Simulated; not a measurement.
# CuH$_{2}$S$_{2}$ (charge −1): molecular dynamics

The run: molecular dynamics of CuH$_{2}$S$_{2}$, charge −1. Method and program: RKS r2SCAN/def2-SVP.

The geometry comes from this level: r2SCAN-D4/def2-TZVPD.

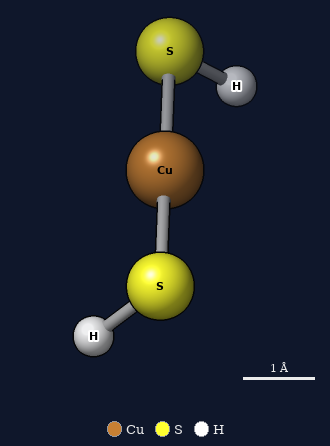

Figure 1. The structure as given in the input (ball-and-stick view, seen at an oblique angle). Sticks mark near contacts. Bond lengths as drawn: Cu–S 2.15 Å and H–S 1.35 Å.

## The input
```yaml
crystal:
  periodic: [false, false, false]
  atoms:
    - {symbol: Cu, position_ang: [0.132941, -0.330288, 0.006300]}
    - {symbol: S, position_ang: [0.246841, -0.274406, 2.156733]}
    - {symbol: H, position_ang: [0.774882, 0.962046, 2.254199]}
    - {symbol: S, position_ang: [0.040615, -0.439654, -2.143063]}
    - {symbol: H, position_ang: [-1.195280, 0.082301, -2.274160]}
basis:
  gaussian: {orbitals: def2-SVP}
total_charge: -1
hamiltonian: {xc: {name: r2SCAN}}
md: {timestep: 1 fs, n_steps: 15, ensemble: nvt_nose_hoover, temperature: 700, initial_velocities: maxwell_boltzmann, seed: 521}
scf: {omitted_lower_state_checks: [starts]}
```

Run as:
```bash
dft run in.yaml --threads 4 --pin off --events-out ev --progress --plain --max-ram 3916MiB
```

## Output
```
Functional definition: r2SCAN
  name "r2SCAN"
  cite "Furness, Kaplan, Ning, Perdew & Sun, J. Phys. Chem. Lett. 11, 8208 (2020) doi:10.1021/acs.jpclett.0c02405"
  cite "Furness, Kaplan, Ning, Perdew & Sun, J. Phys. Chem. Lett. 11, 9248 (2020) doi:10.1021/acs.jpclett.0c03077"
  parent r2scan
  parameter k0 = 0.174
  parameter k1 = 0.065
  parameter a1 = 4.9479
  exchange = r2scan_x(k0 = k0, k1 = k1, a1 = a1)
  correlation = r2scan_c
these checks for a lower state are left out or cut short: starts
910 factors; their error is unknown
mean field evaluation 1: about -66317.5173 eV, gradient 1.1e2 eV
mean field evaluation 2: about -66281.2778 eV, gradient 1.6e2 eV
mean field evaluation 4: about -66332.7720 eV, gradient 1.1e1 eV
mean field evaluation 8: about -66332.9957 eV, gradient 1.5e-1 eV
mean field evaluation 16: about -66332.9408 eV, gradient 6.0e-5 eV
mean field -66332.94083546 eV, -2437.6906136209 hartree, gradient 1.7e-5 eV, S^2 0.000000; 0 other end points of the search recorded, 0 dependent functions left out
the calculation of the forces begins
reference -66332.94085388 eV, -2437.6906142979 hartree; 32, 32 occupied and 45, 45 virtual orbitals, 910 factors
md step     0: t =     0.00 fs  T =   700.0 K  F+E_penalty+E_count = -66332.94083546 eV  E_kin = 0.271446 eV  conserved = -66332.66938946 eV  (27 SCF iters)
these checks for a lower state are left out or cut short: starts, cluster_reference, orbital_swaps, neighbouring_geometries, increment
910 factors; their error is unknown
mean field -66332.92791757 eV, -2437.6901388972 hartree, gradient 8.9e-6 eV, S^2 0.000000; 0 other end points of the search recorded, 0 dependent functions left out
[... from here on the field's lines of each further geometry are left out, up to the last ...]
md step     1: t =     1.00 fs  T =   668.8 K  F+E_penalty+E_count = -66332.92791757 eV  E_kin = 0.259357 eV  conserved = -66332.66856063 eV  (31 SCF iters)
md step     2: t =     2.00 fs  T =   632.2 K  F+E_penalty+E_count = -66332.91264579 eV  E_kin = 0.245146 eV  conserved = -66332.66750237 eV  (31 SCF iters)
md step     3: t =     3.00 fs  T =   626.2 K  F+E_penalty+E_count = -66332.91036812 eV  E_kin = 0.242834 eV  conserved = -66332.66754420 eV  (31 SCF iters)
md step     4: t =     4.00 fs  T =   649.6 K  F+E_penalty+E_count = -66332.92054453 eV  E_kin = 0.251920 eV  conserved = -66332.66864664 eV  (30 SCF iters)
md step     5: t =     5.00 fs  T =   665.2 K  F+E_penalty+E_count = -66332.92733914 eV  E_kin = 0.257958 eV  conserved = -66332.66941917 eV  (30 SCF iters)
md step     6: t =     6.00 fs  T =   644.4 K  F+E_penalty+E_count = -66332.91898396 eV  E_kin = 0.249878 eV  conserved = -66332.66916243 eV  (30 SCF iters)
md step     7: t =     7.00 fs  T =   594.1 K  F+E_penalty+E_count = -66332.89864827 eV  E_kin = 0.230378 eV  conserved = -66332.66834933 eV  (30 SCF iters)
md step     8: t =     8.00 fs  T =   543.6 K  F+E_penalty+E_count = -66332.87838334 eV  E_kin = 0.210802 eV  conserved = -66332.66768683 eV  (31 SCF iters)
md step     9: t =     9.00 fs  T =   518.3 K  F+E_penalty+E_count = -66332.86841088 eV  E_kin = 0.201003 eV  conserved = -66332.66754748 eV  (30 SCF iters)
md step    10: t =    10.00 fs  T =   523.8 K  F+E_penalty+E_count = -66332.87090446 eV  E_kin = 0.203125 eV  conserved = -66332.66796319 eV  (31 SCF iters)
md step    11: t =    11.00 fs  T =   543.7 K  F+E_penalty+E_count = -66332.87930644 eV  E_kin = 0.210837 eV  conserved = -66332.66870794 eV  (31 SCF iters)
md step    12: t =    12.00 fs  T =   549.7 K  F+E_penalty+E_count = -66332.88215431 eV  E_kin = 0.213167 eV  conserved = -66332.66929210 eV  (31 SCF iters)
md step    13: t =    13.00 fs  T =   521.8 K  F+E_penalty+E_count = -66332.87104673 eV  E_kin = 0.202333 eV  conserved = -66332.66909315 eV  (31 SCF iters)
md step    14: t =    14.00 fs  T =   469.7 K  F+E_penalty+E_count = -66332.84972426 eV  E_kin = 0.182143 eV  conserved = -66332.66803910 eV  (30 SCF iters)
the calculation of the forces begins
reference -66332.83401166 eV, -2437.6866879186 hartree; 32, 32 occupied and 45, 45 virtual orbitals, 910 factors
these checks for a lower state are left out or cut short: starts
910 factors; their error is unknown
mean field -66332.83399359 eV, -2437.6866872548 hartree, gradient 1.6e-5 eV, S^2 0.000000; 0 other end points of the search recorded, 0 dependent functions left out
the calculation of the forces begins
reference -66332.83401166 eV, -2437.6866879186 hartree; 32, 32 occupied and 45, 45 virtual orbitals, 910 factors
md step    15: t =    15.00 fs  T =   431.4 K  F+E_penalty+E_count = -66332.83399359 eV  E_kin = 0.167301 eV  conserved = -66332.66723310 eV  (13 SCF iters)
```

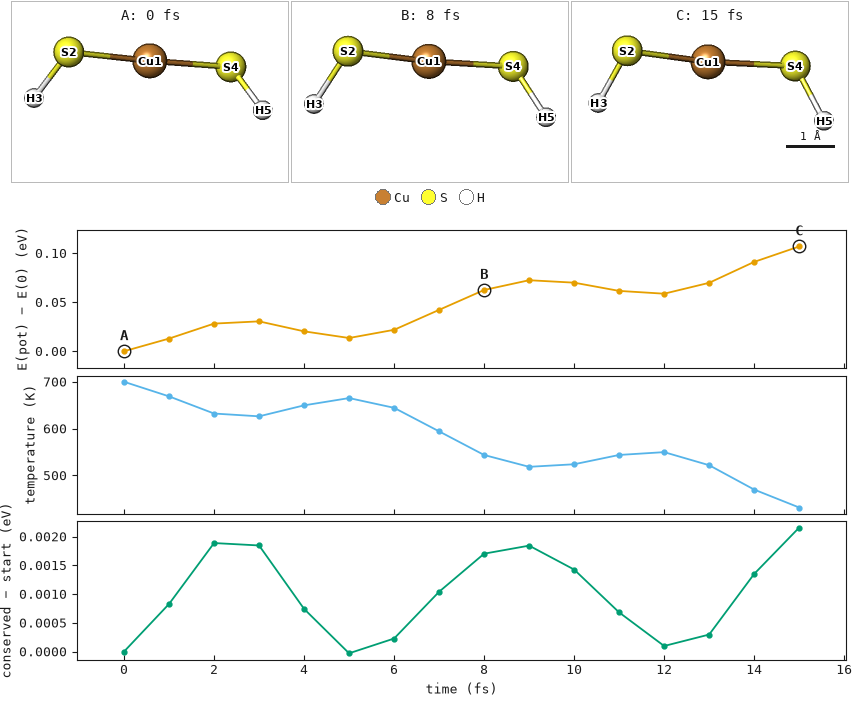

Figure 2. Frames of the molecular dynamics (ball-and-stick, seen at a tilt) above the curves, on which the letters mark them. The trajectory kept here has 16 frames over 15 fs. The temperature starts at 700 K, ranges from 431 to 700 K and averages 513 K over the second half. The potential energy ends 0.107 eV above its first value. The conserved quantity stays within 0.0022 eV. After an unweighted best fit of the last frame on the first, the root-mean-square displacement is 0.19 Å.

```
Total energy: -66332.83401166 eV, -2437.6866879186 hartree
Atom 0 at     0.160199    -0.297422     0.017938 Å, force    -0.266963    -0.028598    -0.401792 eV/Å
Atom 1 at     0.238232    -0.304511     2.216168 Å, force    -0.166056    -1.305290    -0.404248 eV/Å
Atom 2 at     0.420555     0.983815     2.363013 Å, force     0.207435     1.329963     0.114665 eV/Å
Atom 3 at     0.000896    -0.482812    -2.219594 Å, force     0.430406    -0.174774     0.496735 eV/Å
Atom 4 at    -1.022227     0.318755    -2.572879 Å, force    -0.204822     0.178699     0.194639 eV/Å
Dipole moment:    -0.074208     0.291905     0.031449 e Å
Checks for a lower state left out: starts
```

## Trajectory as extended XYZ (Å, eV, eV/Å), 16 frames, from step=0 to step=15
```
5
Properties=species:S:1:pos:R:3:forces:R:3 step=0 time_fs=0.0 energy=-66332.94084 temperature=700.0
Cu    0.1329   -0.3303    0.0063    0.0026  -0.0062   0.0006
S     0.2468   -0.2744    2.1567   -0.1031  -0.2267   0.1973
H     0.7749    0.9620    2.2542    0.0985   0.2320  -0.0116
S     0.0406   -0.4397   -2.1431    0.2346  -0.0987  -0.1914
H    -1.1953    0.0823   -2.2742   -0.2326   0.0996   0.0052
5
Properties=species:S:1:pos:R:3:forces:R:3 step=1 time_fs=1.0 energy=-66332.92792 temperature=668.8
Cu    0.1349   -0.3281    0.0073   -0.0284  -0.0068  -0.0529
S     0.2465   -0.2760    2.1606   -0.3284  -0.8018   0.1220
H     0.7431    0.9487    2.2631    0.3296   0.8087   0.0379
S     0.0378   -0.4425   -2.1482    0.2891  -0.1174  -0.1300
H    -1.1851    0.0988   -2.3051   -0.2619   0.1174   0.0230
5
Properties=species:S:1:pos:R:3:forces:R:3 step=2 time_fs=2.0 energy=-66332.91265 temperature=632.2
Cu    0.1369   -0.3259    0.0082   -0.0585  -0.0054  -0.1010
S     0.2460   -0.2777    2.1646   -0.4554  -1.1865   0.0551
H     0.7144    0.9431    2.2724    0.4618   1.1937   0.0747
S     0.0350   -0.4455   -2.1534    0.2571  -0.0986  -0.0814
H    -1.1775    0.1165   -2.3359   -0.2051   0.0968   0.0526
5
Properties=species:S:1:pos:R:3:forces:R:3 step=3 time_fs=3.0 energy=-66332.91037 temperature=626.2
Cu    0.1388   -0.3237    0.0092   -0.0870  -0.0017  -0.1418
S     0.2455   -0.2799    2.1686   -0.4328  -1.2032   0.0155
H     0.6902    0.9489    2.2824    0.4435   1.2092   0.0789
S     0.0323   -0.4484   -2.1586    0.1588  -0.0467  -0.0481
H    -1.1718    0.1350   -2.3661   -0.0825   0.0424   0.0954
5
Properties=species:S:1:pos:R:3:forces:R:3 step=4 time_fs=4.0 energy=-66332.92055 temperature=649.6
Cu    0.1407   -0.3216    0.0101   -0.1135   0.0041  -0.1746
S     0.2447   -0.2824    2.1725   -0.2810  -0.8403   0.0093
H     0.6702    0.9663    2.2931    0.2951   0.8434   0.0447
S     0.0297   -0.4514   -2.1639    0.0317   0.0238  -0.0271
H    -1.1669    0.1540   -2.3954    0.0677  -0.0311   0.1477
5
Properties=species:S:1:pos:R:3:forces:R:3 step=5 time_fs=5.0 energy=-66332.92734 temperature=665.2
Cu    0.1426   -0.3194    0.0110   -0.1379   0.0108  -0.2001
S     0.2439   -0.2851    2.1765   -0.0761  -0.2612   0.0247
H     0.6530    0.9917    2.3043    0.0930   0.2609  -0.0149
S     0.0271   -0.4543   -2.1691   -0.0842   0.0936  -0.0115
H    -1.1614    0.1727   -2.4234    0.2051  -0.1041   0.2019
5
Properties=species:S:1:pos:R:3:forces:R:3 step=6 time_fs=6.0 energy=-66332.91898 temperature=644.4
Cu    0.1445   -0.3172    0.0119   -0.1601   0.0172  -0.2202
S     0.2431   -0.2880    2.1805    0.1081   0.3275   0.0431
H     0.6367    1.0197    2.3153   -0.0886  -0.3310  -0.0790
S     0.0244   -0.4572   -2.1744   -0.1574   0.1451   0.0070
H    -1.1539    0.1903   -2.4493    0.2980  -0.1587   0.2492
5
Properties=species:S:1:pos:R:3:forces:R:3 step=7 time_fs=7.0 energy=-66332.89865 temperature=594.1
Cu    0.1464   -0.3150    0.0128   -0.1803   0.0219  -0.2374
S     0.2423   -0.2907    2.1845    0.2337   0.7874   0.0514
H     0.6196    1.0445    2.3256   -0.2117  -0.7932  -0.1316
S     0.0217   -0.4601   -2.1796   -0.1698   0.1653   0.0357
H    -1.1435    0.2065   -2.4729    0.3281  -0.1815   0.2819
5
Properties=species:S:1:pos:R:3:forces:R:3 step=8 time_fs=8.0 energy=-66332.87838 temperature=543.6
Cu    0.1483   -0.3128    0.0136   -0.1985   0.0242  -0.2544
S     0.2416   -0.2932    2.1885    0.2939   1.0622   0.0443
H     0.6004    1.0617    2.3346   -0.2693  -1.0687  -0.1648
S     0.0189   -0.4629   -2.1848   -0.1162   0.1473   0.0799
H    -1.1300    0.2209   -2.4938    0.2901  -0.1651   0.2950
5
Properties=species:S:1:pos:R:3:forces:R:3 step=9 time_fs=9.0 energy=-66332.86841 temperature=518.3
Cu    0.1501   -0.3106    0.0143   -0.2145   0.0236  -0.2736
S     0.2410   -0.2954    2.1925    0.2958   1.1389   0.0210
H     0.5787    1.0686    2.3420   -0.2685  -1.1444  -0.1757
S     0.0162   -0.4657   -2.1900   -0.0034   0.0907   0.1416
H    -1.1138    0.2338   -2.5119    0.1906  -0.1089   0.2867
5
Properties=species:S:1:pos:R:3:forces:R:3 step=10 time_fs=10.0 energy=-66332.87090 temperature=523.8
Cu    0.1518   -0.3084    0.0151   -0.2284   0.0201  -0.2957
S     0.2404   -0.2972    2.1965    0.2489   1.0147  -0.0197
H     0.5543    1.0647    2.3478   -0.2187  -1.0175  -0.1630
S     0.0134   -0.4685   -2.1952    0.1498   0.0031   0.2185
H    -1.0957    0.2456   -2.5273    0.0485  -0.0204   0.2599
5
Properties=species:S:1:pos:R:3:forces:R:3 step=11 time_fs=11.0 energy=-66332.87931 temperature=543.7
Cu    0.1536   -0.3062    0.0157   -0.2403   0.0137  -0.3202
S     0.2400   -0.2988    2.2006    0.1627   0.6875  -0.0797
H     0.5279    1.0509    2.3520   -0.1297  -0.6861  -0.1256
S     0.0106   -0.4713   -2.2003    0.3134  -0.0988   0.3031
H    -1.0771    0.2572   -2.5401   -0.1060   0.0837   0.2224
5
Properties=species:S:1:pos:R:3:forces:R:3 step=12 time_fs=12.0 energy=-66332.88215 temperature=549.7
Cu    0.1553   -0.3040    0.0164   -0.2501   0.0048  -0.3454
S     0.2395   -0.3001    2.2046    0.0509   0.1733  -0.1599
H     0.5003    1.0306    2.3550   -0.0152  -0.1664  -0.0651
S     0.0080   -0.4740   -2.2053    0.4495  -0.1899   0.3836
H    -1.0596    0.2696   -2.5508   -0.2351   0.1782   0.1867
5
Properties=species:S:1:pos:R:3:forces:R:3 step=13 time_fs=13.0 energy=-66332.87105 temperature=521.8
Cu    0.1570   -0.3018    0.0169   -0.2579  -0.0058  -0.3689
S     0.2391   -0.3014    2.2085   -0.0630  -0.4525  -0.2539
H     0.4725    1.0087    2.3573    0.1011   0.4656   0.0099
S     0.0055   -0.4769   -2.2102    0.5230  -0.2430   0.4471
H    -1.0442    0.2837   -2.5598   -0.3033   0.2358   0.1659
5
Properties=species:S:1:pos:R:3:forces:R:3 step=14 time_fs=14.0 energy=-66332.84972 temperature=469.7
Cu    0.1586   -0.2996    0.0175   -0.2635  -0.0173  -0.3882
S     0.2387   -0.3028    2.2124   -0.1450  -1.0205  -0.3439
H     0.4456    0.9913    2.3598    0.1851   1.0398   0.0789
S     0.0031   -0.4798   -2.2150    0.5147  -0.2388   0.4848
H    -1.0318    0.3001   -2.5671   -0.2913   0.2368   0.1686
5
Properties=species:S:1:pos:R:3:forces:R:3 step=15 time_fs=15.0 energy=-66332.83399 temperature=431.4
Cu    0.1602   -0.2974    0.0179   -0.2670  -0.0286  -0.4018
S     0.2382   -0.3045    2.2162   -0.1661  -1.3053  -0.4042
H     0.4206    0.9838    2.3630    0.2074   1.3300   0.1147
S     0.0009   -0.4828   -2.2196    0.4304  -0.1748   0.4967
H    -1.0222    0.3188   -2.5729   -0.2048   0.1787   0.1946
```

## Results in brief

```csv
quantity,value
outcome,finished
mean temperature over the second half,513 K
trajectory,"15 steps, 15 fs"
ensemble,nvt_nose_hoover
temperature in the input,700 K
time step,1 fs
potential energy (last step),−66332.8340 eV
SCF solution under orbital rotations (last step),stable
largest force (length of the vector) (last step),1.377 eV/Å
hardware,"4 threads of Arm Neoverse V2, 23 GiB of memory available, shared host"
wall time,26 s (CPU time 96 s)
peak memory,0.35 GiB
```

So short a trajectory is not equilibrated.
